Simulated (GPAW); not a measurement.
Consider MgSe (P6_3mc).

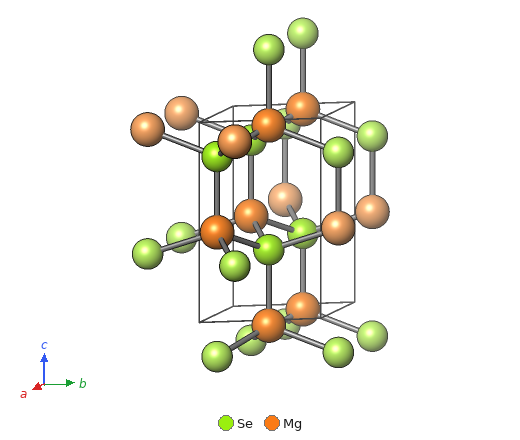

The structure (selenium green, magnesium orange). 2×1×1 cells are drawn. Some periodic images of atoms are drawn too.

```cif
data_structure
_symmetry_space_group_name_H-M 'P 1'
_symmetry_Int_Tables_number 1
_cell_length_a 4.2215
_cell_length_b 4.2215
_cell_length_c 6.8167
_cell_angle_alpha 90.000
_cell_angle_beta 90.000
_cell_angle_gamma 120.000
_cell_volume 105.20
loop_
_atom_site_label
_atom_site_type_symbol
_atom_site_fract_x
_atom_site_fract_y
_atom_site_fract_z
_atom_site_occupancy
Se1 Se 0.33333 0.66667 0.37669 1
Se2 Se 0.66667 0.33333 0.87669 1
Mg3 Mg 0.33333 0.66667 0.99831 1
Mg4 Mg 0.66667 0.33333 0.49831 1
```

Absorber: atom 1, with 4 Mg at 2.57 Å (tetrahedral, site symmetry 3m). Method: GPAW, LDA, full core hole (charged cell), 12-atom cell with 7.3 Å between holes, 3×3×3 k points, dipole transitions, Gaussian full width 2.33 eV up to 4 eV, rising linearly to 3.5 eV at 25 eV.

Q: Where do the maxima of the Se K edge fall?

Main maxima up to 30 eV above the zero (height): 4.4 eV (1.64) and 15.6 eV (1.16). A K edge sees empty p states on the absorber. 

The Se K spectrum (energy from the lowest empty level; intensity scaled to a mean of 1 over the first 20 eV; polarised curves are means over the symmetry-equivalent atoms):

| E (eV) | isotropic | ε ⊥ c | ε ∥ c |
| --- | --- | --- | --- |
| -2.0 | 0.00 | 0.00 | 0.00 |
| -0.5 | 0.02 | 0.02 | 0.02 |
| 1.0 | 0.30 | 0.30 | 0.30 |
| 2.5 | 1.04 | 1.06 | 1.01 |
| 4.0 | 1.60 | 1.64 | 1.53 |
| 5.5 | 1.47 | 1.41 | 1.60 |
| 7.0 | 1.00 | 1.03 | 0.93 |
| 8.5 | 0.78 | 0.78 | 0.78 |
| 10.0 | 0.74 | 0.72 | 0.77 |
| 11.5 | 0.93 | 0.94 | 0.91 |
| 13.0 | 1.01 | 1.02 | 0.98 |
| 14.5 | 1.10 | 1.08 | 1.14 |
| 16.0 | 1.16 | 1.14 | 1.19 |
| 17.5 | 1.02 | 1.03 | 1.02 |
| 19.0 | 0.95 | 0.97 | 0.91 |
| 20.5 | 0.96 | 0.98 | 0.93 |
| 22.0 | 0.96 | 0.98 | 0.91 |
| 23.5 | 0.88 | 0.90 | 0.84 |
| 25.0 | 0.77 | 0.76 | 0.79 |
| 26.5 | 0.68 | 0.64 | 0.76 |
| 28.0 | 0.63 | 0.60 | 0.70 |
| 29.5 | 0.63 | 0.62 | 0.65 |
| 31.0 | 0.68 | 0.68 | 0.67 |

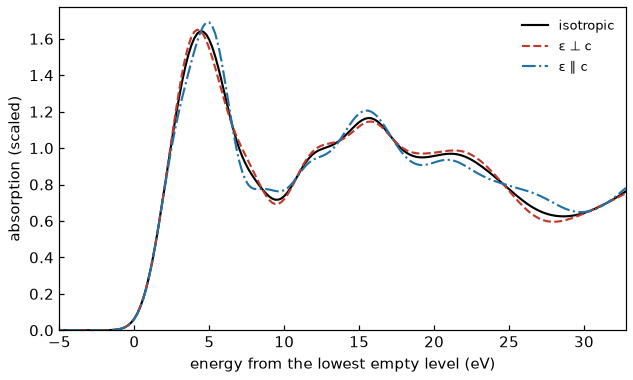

The Se K edge.

The script folds with a Gaussian, whereas the core hole's own line is a Lorentzian, so the onset is too steep and the first peak too high. The mesh is coarse (0.35 Å⁻¹ between points), so small maxima may be mesh ripples. Lifetime broadening is put in by hand, and intensities beyond about 20 eV depend on it and on the partial waves. The structure is a computed Materials Project entry and may be a hypothetical form.

Measured cost of the runs behind these results (GPAW, LDA, MgSe, cutoff 430 eV), all on 4 MPI ranks of Arm Neoverse V2, shared host:

| run | atoms | k-mesh | spectrum's k-mesh | empty bands | core hole | wall time |
| --- | --- | --- | --- | --- | --- | --- |
| SCF | 4 | 7×7×4 | – | – | – | 25 s |
| core-level spectrum | 12 | 3×3×3 | 3×3×3 | 190 | FCH | 3.7 min |

[Banner, clock and machine lines of the logs are left out without a mark of their own.]

[Logs are printed without paths, hosts, clocks, repeated set-up lines and the standing remarks that a program may print on its own settings, such as how far it seeks lower states.]

[Hosts, paths, dates, database ids (printed as entryN), source tags and the programs' standing remarks are cut or masked in the printed files.]

[Lists of maxima count a maximum above −3 eV only where it reaches 4 % of the highest in the window and stands out from its surroundings by 2 % of it (1.5 % where it reaches 55 %); shoulders and weaker maxima are passed over, and of the rest the first, up to two pre-edge ones and the few strongest are named.]
